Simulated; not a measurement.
# La2O3: Y on a La site, part 2 of 4

Aim: put Y on a La site into a supercell of La2O3 (P-3m1 host), relax it, and see where its spin, its levels and any extra charge sit.

DFT PBE, scalar-relativistic, plane waves, PAW.

**4. The neutral defect**

Input file input.yaml:

```yaml
crystal:
  lattice:
    - [-5.896167, 3.404153, 6.111954]
    - [5.896167, -3.404153, 6.111954]
    - [5.896167, 10.21246, -6.111953]
  atoms:
    - { symbol: "Y", position: [0.3699396296, 0.5367402272, 0.1667411085], spin: 0.2 }
    - { symbol: La, position: [0.8775446669, 0.0439003958, 0.1665608423] }
    - { symbol: La, position: [0.7073199967, 0.3764527941, 0.3314015178] }
    - { symbol: La, position: [0.2112984356, 0.8737275496, 0.3323498947] }
    - { symbol: La, position: [0.0421857898, 0.2091788247, 0.4996951928] }
    - { symbol: La, position: [0.5414843285, 0.7095724646, 0.4973556607] }
    - { symbol: La, position: [0.3771459975, 0.0440707804, 0.6668504461] }
    - { symbol: La, position: [0.8768844618, 0.5437820455, 0.6665294158] }
    - { symbol: La, position: [0.7092707968, 0.8763673165, 0.833685029] }
    - { symbol: La, position: [0.2109725604, 0.3787304052, 0.8359175411] }
    - { symbol: La, position: [0.0453315908, 0.708223653, 0.0010315339] }
    - { symbol: La, position: [0.5423384795, 0.2117550266, 0.0017684669] }
    - { symbol: La, position: [0.2880185189, 0.1257964621, 0.1667203657] }
    - { symbol: La, position: [0.7856451496, 0.623180046, 0.1667812777] }
    - { symbol: La, position: [0.6206036862, 0.9516921512, 0.3303049929] }
    - { symbol: La, position: [0.1224714223, 0.4557487192, 0.3325406215] }
    - { symbol: La, position: [0.9578144225, 0.7896238164, 0.5007118604] }
    - { symbol: La, position: [0.4555881868, 0.289202035, 0.4987725544] }
    - { symbol: La, position: [0.2901068074, 0.6227326867, 0.6667042646] }
    - { symbol: La, position: [0.7899433875, 0.1224916767, 0.6666487125] }
    - { symbol: La, position: [0.6237558857, 0.4555964248, 0.8326087055] }
    - { symbol: La, position: [0.1232373235, 0.9570421922, 0.8343585746] }
    - { symbol: La, position: [0.9569498472, 0.2903620827, 0.0010250496] }
    - { symbol: La, position: [0.4568813286, 0.7881017785, 0.0027770547] }
    - { symbol: O, position: [0.1790409768, 0.3464708086, 0.1666198913], spin: 0.2 }
    - { symbol: O, position: [0.682939343, 0.8480808859, 0.166511583] }
    - { symbol: O, position: [0.5088443225, 0.1762309072, 0.3313768939] }
    - { symbol: O, position: [0.0106433934, 0.6766478441, 0.3335691972] }
    - { symbol: O, position: [0.8421462018, 0.0079136327, 0.4993835794] }
    - { symbol: O, position: [0.3435828845, 0.5113451032, 0.4989456975] }
    - { symbol: O, position: [0.1778255151, 0.8448066937, 0.6676369399] }
    - { symbol: O, position: [0.676551811, 0.3435643106, 0.6655456511] }
    - { symbol: O, position: [0.509795145, 0.6755433367, 0.8339112256] }
    - { symbol: O, position: [0.0110948149, 0.1790461775, 0.8346178088] }
    - { symbol: O, position: [0.8437967654, 0.5096806742, -0.0002373544] }
    - { symbol: O, position: [0.3440702817, 0.0116751524, 0.0019835599] }
    - { symbol: O, position: [0.483564645, 0.3308989969, 0.1667076353], spin: 0.2 }
    - { symbol: O, position: [0.9935427414, 0.8236388598, 0.1667736919] }
    - { symbol: O, position: [0.8230426191, 0.1581487304, 0.3335895213] }
    - { symbol: O, position: [0.3241636701, 0.6507925292, 0.3267652912], spin: 0.2 }
    - { symbol: O, position: [0.1561816459, 0.9888077584, 0.4994403962] }
    - { symbol: O, position: [0.6564143026, 0.4908606768, 0.498596319] }
    - { symbol: O, position: [0.4899065155, 0.8224418383, 0.6659360114] }
    - { symbol: O, position: [0.9902856664, 0.322899543, 0.6673152957] }
    - { symbol: O, position: [0.8234422126, 0.6558293848, 0.8337847078] }
    - { symbol: O, position: [0.3241506509, 0.1587479467, 0.8346458553] }
    - { symbol: O, position: [0.1642710505, 0.4911508257, 0.0067596033], spin: 0.2 }
    - { symbol: O, position: [0.6560106428, 0.9913766405, -0.0002857262] }
    - { symbol: O, position: [0.0011254776, 0.0017142884, 0.0004082589] }
    - { symbol: O, position: [0.5000594863, 0.5066377281, 0.0074778275] }
    - { symbol: O, position: [0.3417756614, 0.8241208768, 0.1668223557] }
    - { symbol: O, position: [0.831724067, 0.3337877197, 0.1667696885] }
    - { symbol: O, position: [0.6589156069, 0.6656413533, 0.3252066129] }
    - { symbol: O, position: [0.1675390988, 0.1686402029, 0.3330483935] }
    - { symbol: O, position: [0.0012640336, 0.5022029455, 0.5015626364] }
    - { symbol: O, position: [0.4974934306, -0.0023645658, 0.4986648653] }
    - { symbol: O, position: [0.3341686221, 0.3334273407, 0.666029492] }
    - { symbol: O, position: [0.8356687963, 0.8343444039, 0.6680200574] }
    - { symbol: O, position: [0.6659104006, 0.1673961454, 0.8317710223] }
    - { symbol: O, position: [0.1658248965, 0.6657158857, 0.834551247] }
magnetization:
  spin_polarized: true
basis:
  ecutwfc: 420
  fft_grid_basis: typed
kpoints:
  mp_grid: { grid: [2, 2, 2] }
hamiltonian:
  xc: pbe
  pseudopotentials: { kind: paw }
scf:
  occupations: { method: gaussian, width: 0.05 }
output:
  forces: true
  stress: false
  eigenvalues: true
  bader: true
  write_density: true
  volumetric_format: npy
  populations: true
```

The run is started by

```bash
$ dft run input.yaml --threads 8 --pin off --max-ram 16384MiB --backend cpu --events-out ev --progress --plain --runs-dir out
```

What it wrote:

```text
Warning: RAYON_NUM_THREADS=8 ignored (pool sized by the plan → 8); use --threads N
La: projections on atomic orbitals take those of the free atom [Kr 4d10] 4f0 5s2 5p6 5d1 6s2, of charge +0.00 (hamiltonian.pseudopotentials.projection_atoms); the dataset's partial waves leave at most 1.9e-5 of an orbital's norm unspanned inside its sphere
Engine: dft, x86_64-unknown-linux-gnu
Pseudopotentials: kind: paw
Pseudopotential: Y, paw, valence charge 11, recommended cutoff 420 eV (normal), Y.paw
Pseudopotential: La, paw, valence charge 11, recommended cutoff 420 eV (normal), La.paw
Pseudopotential: O, paw, valence charge 6, recommended cutoff 420 eV (normal), O.paw
Functional definition: PBE
  parameter kappa = 0.804
  parameter beta = 0.06672455060314922
  exchange = pbe_x(kappa = kappa, mu = beta*pi^2/3)
  correlation = pbe_c(beta = beta)
Crystal: 60 atoms, lattice volume = 981.407 Å³
Basis set: ecut = 420 eV, 19233 PW (Γ), exchange–correlation on 128×128×180 points (8 copies of the dense FFT grid, shifted against one another)
Bands: 301, of which v1, the nominal top of the filled ones, is band 240 counted from 1 (239 counted from 0)
Symmetry: 1 space group operations
Space group: P1 (ITA 1), of the structure as read, at distance tolerance 9.9e-5 Å
Magnetic group: BNS 1.1 (UNI 1), of the structure as read, at distance tolerance 9.9e-5 Å
k-points: 8
Non-local potential: Y, projectors of the file, l = 0: 3, l = 1: 2, l = 2: 2, l = 3: 1
Non-local potential: La, projectors of the file, l = 0: 3, l = 1: 2, l = 2: 2, l = 3: 3
Non-local potential: O, projectors of the file, l = 0: 2, l = 1: 2, l = 2: 1
PAW form: soft (Blöchl's): semilocal exchange-correlation on the pseudo side does not see the compensation charge
PAW one-centre angular grid: Y, 590 points (default); XC on 64 Gauss nodes
PAW one-centre angular grid: La, 590 points (default); XC on 64 Gauss nodes
PAW one-centre angular grid: O, 110 points (default); XC on 64 Gauss nodes
Initial density: superposition of atomic densities (chi_scale 0.1, normalization cell, long waves kept (reshape's long-wave potential 0.10 eV rms))
Starting moments: Σ|m| = 1 μB on 5 of 60 sites
Initial wavefunctions: pseudopotential atomic-orbital guess
Functional: x = pbe(κ = 0.804, μ = 0.2195149727645171), c = pbe(β = 0.06672455060314922)
SCF iter   1: F=—  HF=-168141.843248 eV  |F-HF|=—  |Δ(HF+E_count)|=         —  Δρ=3.10e-2 (↑3.10e-2 ↓2.97e-2)  dr2=3.69e1  dr2_m=9.66e-2  M=0.000 μB ∫|m|=0.232 μB  β_m=0.30  ethr=3.10e-3  ⟨swp⟩=5.0  Hψ=17220  notcnv=0
Mixer restart at iter 1: flushing history
preconditioner: auto → Resta (q_TF=auto, 2.422 Å⁻¹)  ε∞=5.5  [insulator: Δε(μ)=1.591 eV  Ē_g=11.629 eV  σ=0.050 eV  W_gap=1.00  n_scr=236 (ndim 8)  ℏωp=24.6 eV  f_vac=0.000  D(μ)=0.00/eV (n_scr^D=0)  ε∞_Penn≈5.5]
spin=Collinear: Resta preconditioning applied to the charge; magnetization (m = ρ↑ − ρ↓) channel mixes plain (no charge-response kernel on spin).
SCF iter   2: F=—  HF=-168137.872641 eV  |F-HF|=—  |Δ(HF+E_count)|=    3.97e0  Δρ=1.46e-2 (↑1.46e-2 ↓1.45e-2)  dr2=1.06e1  dr2_m=5.66e-2  M=0.000 μB ∫|m|=0.163 μB  β_m=0.40  ethr=3.10e-3  ⟨swp⟩=5.0  Hψ=8248  notcnv=0  defer=802
[... 8 lines left out ...]
SCF iter  11: F=—  HF=-168143.436538 eV  |F-HF|=—  |Δ(HF+E_count)|=   2.46e-6  Δρ=6.76e-6 (↑6.72e-6 ↓6.76e-6)  dr2=1.68e-6  dr2_m=4.28e-10  M=0.000 μB ∫|m|=0.000 μB  β_m=0.75  ethr=4.40e-9  ⟨swp⟩=2.4  Hψ=7852  notcnv=0  defer=836
SCF iter  12: F=—  HF=-168143.436540 eV  |F-HF|=—  |Δ(HF+E_count)|=   1.25e-6  Δρ=3.71e-6 (↑3.71e-6 ↓3.69e-6)  dr2=4.56e-7  dr2_m=1.00e-10  M=0.000 μB ∫|m|=0.000 μB  β_m=0.68  ethr=3.51e-10  ⟨swp⟩=2.0  Hψ=7939  notcnv=0  defer=836
SCF iter  13: F=-168143.436540 eV  HF=-168143.436540 eV  |F-HF|=2.51e-8  |Δ(HF+E_count)|=   1.21e-7  Δρ=6.95e-7 (↑6.95e-7 ↓6.86e-7)  dr2=1.75e-8  dr2_m=3.13e-11  M=0.000 μB ∫|m|=0.000 μB  ethr=2.08e-11  ⟨swp⟩=23.6  Hψ=38766  notcnv=0
SCF 1 converged in 13 iterations: F = -168143.436540 eV  dr2 = 1.75e-8
[... 101 lines left out ...]
     9     La     10.0996    -0.0000
    10     La     10.1019    -0.0000
    11     La     10.1021    -0.0000
    12     La     10.1114    -0.0000
    13     La     10.1015     0.0000
    14     La     10.1043     0.0000
    15     La     10.1057    -0.0000
    16     La     10.1039     0.0000
    17     La     10.0970     0.0000
    18     La     10.1004     0.0000
    19     La     10.1001     0.0000
    20     La     10.1041     0.0000
    21     La     10.0975     0.0000
    22     La     10.1066    -0.0000
    23     La     10.1038     0.0000
    24      O      6.5354     0.0000
    25      O      6.4944     0.0000
    26      O      6.5145    -0.0000
    27      O      6.5145    -0.0000
    28      O      6.5165    -0.0000
    29      O      6.5106    -0.0000
    30      O      6.5111    -0.0000
    31      O      6.5114    -0.0000
    32      O      6.5161    -0.0000
    33      O      6.5109    -0.0000
    34      O      6.5144    -0.0000
    35      O      6.5151    -0.0000
    36      O      6.5562     0.0000
    37      O      6.5146    -0.0000
    38      O      6.5169    -0.0000
    39      O      6.5565     0.0000
    40      O      6.5140    -0.0000
    41      O      6.5139    -0.0000
    42      O      6.5150    -0.0000
    43      O      6.5153    -0.0000
    44      O      6.5138    -0.0000
    45      O      6.5129    -0.0000
    46      O      6.5573     0.0000
    47      O      6.5166    -0.0000
    48      O      6.6776    -0.0000
    49      O      6.6959    -0.0000
    50      O      6.6953    -0.0000
    51      O      6.6768    -0.0000
    52      O      6.6957    -0.0000
    53      O      6.6775    -0.0000
    54      O      6.6796    -0.0000
    55      O      6.6790     0.0000
    56      O      6.6804    -0.0000
    57      O      6.6802     0.0000
    58      O      6.6796    -0.0000
    59      O      6.6793     0.0000
  spilling = 0.002343 (of n_electrons = 480.000000)
--- Bader charges: 60 sites ---
  site symbol  charge [e]  shift [e]    m [muB]
     0      Y      2.1346     0.0001     0.0000
     1     La      2.0116     0.0003     0.0000
     2     La      2.0144     0.0003     0.0000
     3     La      2.0148     0.0003     0.0000
     4     La      2.0146     0.0003     0.0000
     5     La      2.0152     0.0003     0.0000
     6     La      2.0161     0.0003     0.0000
     7     La      2.0161     0.0003     0.0000
     8     La      2.0146     0.0003     0.0000
     9     La      2.0159     0.0003     0.0000
    10     La      2.0148     0.0003     0.0000
    11     La      2.0146     0.0003     0.0000
    12     La      2.0088     0.0003     0.0000
    13     La      2.0219     0.0002     0.0000
    14     La      2.0209     0.0003     0.0000
    15     La      2.0152     0.0003     0.0000
    16     La      2.0101     0.0003     0.0000
    17     La      2.0168     0.0003     0.0000
    18     La      2.0160     0.0003     0.0000
    19     La      2.0157     0.0003     0.0000
    20     La      2.0106     0.0003     0.0000
    21     La      2.0171     0.0003     0.0000
    22     La      2.0146     0.0003     0.0000
    23     La      2.0211     0.0003     0.0000
    24      O     -1.3339     0.0003     0.0000
    25      O     -1.3131     0.0003     0.0000
    26      O     -1.3214     0.0003     0.0000
    27      O     -1.3213     0.0003     0.0000
    28      O     -1.3220     0.0003     0.0000
    29      O     -1.3189     0.0003     0.0000
    30      O     -1.3192     0.0003     0.0000
    31      O     -1.3193     0.0003     0.0000
    32      O     -1.3217     0.0003     0.0000
    33      O     -1.3191     0.0003     0.0000
    34      O     -1.3214     0.0003     0.0000
    35      O     -1.3216     0.0003     0.0000
    36      O     -1.3425     0.0002     0.0000
    37      O     -1.3204     0.0003     0.0000
    38      O     -1.3204     0.0003     0.0000
    39      O     -1.3425     0.0002     0.0000
    40      O     -1.3197     0.0003     0.0000
    41      O     -1.3208     0.0003     0.0000
    42      O     -1.3202     0.0003     0.0000
    43      O     -1.3203     0.0003     0.0000
    44      O     -1.3196     0.0003     0.0000
    45      O     -1.3204     0.0003     0.0000
    46      O     -1.3428     0.0002     0.0000
    47      O     -1.3203     0.0003     0.0000
    48      O     -1.3903     0.0000     0.0000
    49      O     -1.4026     0.0000     0.0000
    50      O     -1.4025     0.0000     0.0000
    51      O     -1.3912     0.0000     0.0000
    52      O     -1.4026     0.0000     0.0000
    53      O     -1.3903     0.0000     0.0000
    54      O     -1.3903     0.0000     0.0000
    55      O     -1.3911     0.0000     0.0000
    56      O     -1.3905     0.0000     0.0000
    57      O     -1.3905     0.0000     0.0000
    58      O     -1.3902     0.0000     0.0000
    59      O     -1.3912     0.0000     0.0000
  estimated error of the sums over rays = 3.5e-4 e
```

It took 81 s on 8 threads of AMD EPYC 9R45 (Zen 5), shared host; peak memory 13 GiB.

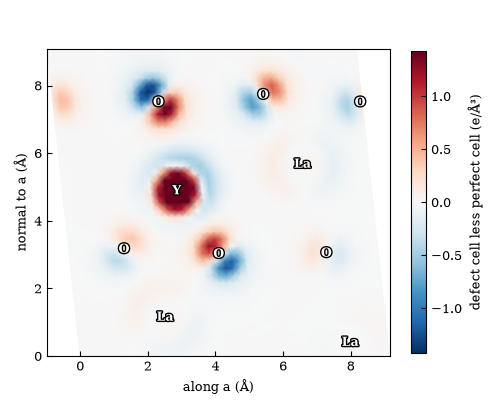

Density of the defect cell less that of the perfect one in a lattice plane of the grid's cell (edges 9.15 and 9.15 Å, at 0.167 of the third edge), which holds Y and La and O; moved atoms show as pairs of gain and loss.

[end of part 2 of 4]
